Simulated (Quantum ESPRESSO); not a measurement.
# Bands of CdF₂ along high-symmetry lines

CdF₂ in the cubic space group Fm3̄m, with a = 5.388 Å. These bands were taken from a PBE calculation by Quantum ESPRESSO (a plane-wave cutoff of 1279 eV). Dots are the computed points. Zero is the top of the valence band.

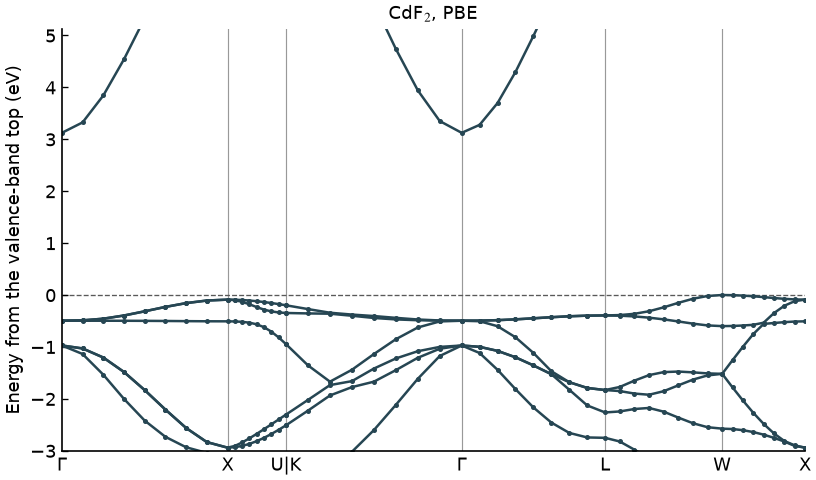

**Where on the path is the highest filled state?** At W.

**Where does the lowest empty state lie?** At Γ.

**Is the gap on this path direct, and how large is it?** Indirect, 3.12 eV; the smallest vertical gap is 3.62 eV.

PBE as a rule gives too small a gap, so the measured one is probably larger. The run leaves out spin–orbit coupling, which splits some of these bands by up to a few tenths of an eV.

Wall times in the study that this comes from, which may hold more runs than are used here (Quantum ESPRESSO's pw.x, PBE, CdF2, 3 atoms, cutoff 94 Ry), all on 4 MPI ranks of Intel Xeon Platinum 8259CL at 2.50GHz (Skylake/Cascade Lake), shared host:

| run | k-mesh | wall time |
| --- | --- | --- |
| SCF | 6×6×6 | 9.7 s |
| bands at fixed density | – | 9.1 s |

Each time is that of one step. Some steps read the files of earlier runs, which need not all be listed here.

[This study's Quantum ESPRESSO runs used version 7.5.]
